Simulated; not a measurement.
# The band structure of ZrSi₂, by element

ZrSi₂ in the orthorhombic space group Cmcm; a = 3.706 Å, b = 14.735 Å and c = 3.672 Å. Computed with PBE (a plane-wave cutoff of 420 eV and 10 × 10 × 10 k-points). The size of the dots shows how much of each state lies on each element, as shares of the weight projected on atoms.

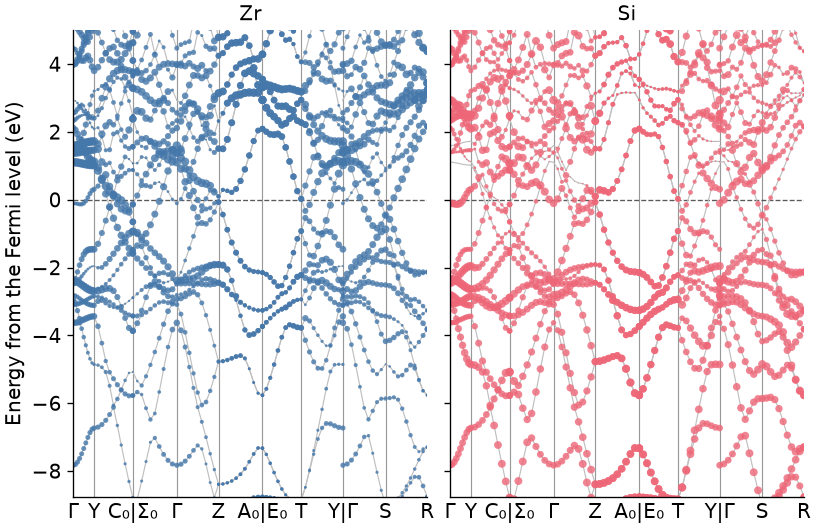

Within 0.3 eV of the Fermi level the states on these lines have 52 % of their weight on Si and 48 % on Zr.

Run time: 30 s on 4 threads of Arm Neoverse V2, shared host (SCF, bands and DOS, PBE, ZrSi2, 6 atoms, k-mesh 10×10×10, cutoff 420 eV, dense mesh 16×16×16).
